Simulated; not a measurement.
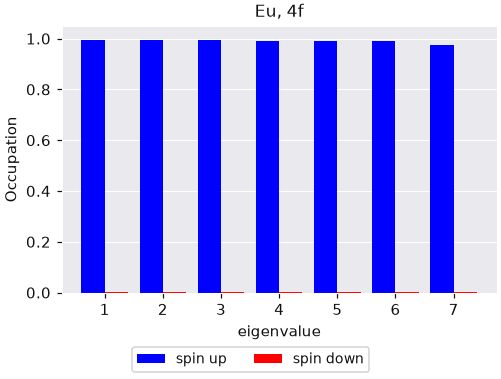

Eigenvalues of the local occupation matrix of the f shell (Löwdin-orthogonalised atomic projectors).

Structure: EuY3, space group I4/mmm, 4 atoms in the cell, EuY3 type; a = 6.31 Å, b = 6.31 Å, c = 6.31 Å, α = 131.88°, β = 131.88°, γ = 70.43°.

Computed with an electronic-structure code: DFT PBEsol+U, scalar-relativistic, plane waves, PAW, Ueff = 5 eV on Eu f, spin-polarised, 4×4×4 k mesh.

Q: What configuration do these occupations show?

A: Counting eigenvalues over 0.6 as filled, Eu has 7 filled f states (f⁷), 7 up and 0 down; the eigenvalues sum to 6.9.

The k mesh is coarse for this system. Spin-orbit coupling is left out, which matters for Eu. Open shells can settle in several states, and this one need not be the lowest.

Timing: the PBEsol+U single point behind this (4 atoms in its input) took 22 s of wall time on 4 threads of Intel Xeon Platinum 8375C (Ice Lake), with a peak memory of 0.65 GiB. The host was shared with other jobs. The program was a development build.
